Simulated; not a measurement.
# Monolayer ZrNBr: bands and energy distribution curves

A single sheet of ZrNBr, cut from the crystal (space group Pmmn), with relaxed atoms (a = 3.565 Å and b = 4.076 Å in the plane). On the left, the states along lines of the zone; on the right, cuts at fixed wave vector, each scaled to its own maximum. Calculated with the PBEsol functional (a plane-wave cutoff of 420 eV and 8 × 6 × 1 k-points). Zero is the highest filled state on the path.

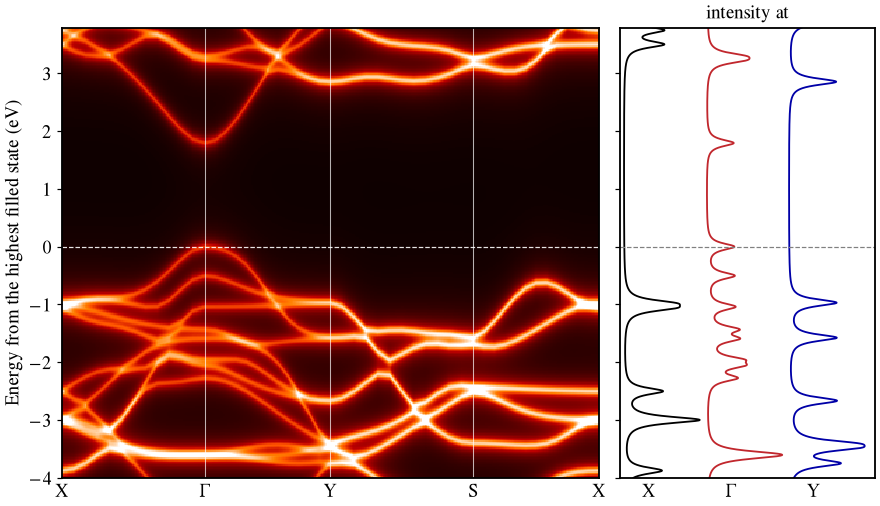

## Exercises

1. At which energies does the curve at X peak, counting down from zero?
2. Is this a metal or does it have a gap?

## Answers

1. At −1.01 and −1.03 eV (and deeper ones).
2. The gap on the path is 1.79 eV and direct, at Γ.

For this picture levels are drawn 140 meV wide (full width at half height), and joined by number between the computed points, so a crossing can look like a narrow gap; bright means much weight. The map holds no matrix elements and no lifetime beyond the drawn width, so a measured spectrum would differ in brightness. Photoemission itself sees only the part below zero. Whether ZrNBr takes this crystal structure at room conditions isn't tested here. Gaps from this functional are too small as a rule. Spin–orbit coupling is left out.

Cost of the run (SCF, states at listed k-points, fields at the nuclei and DOS, PBEsol, ZrBrN, 6 atoms, k-mesh 8×6×1, cutoff 420 eV): 23 s of wall time on 2 threads of Arm Neoverse V1, shared host.
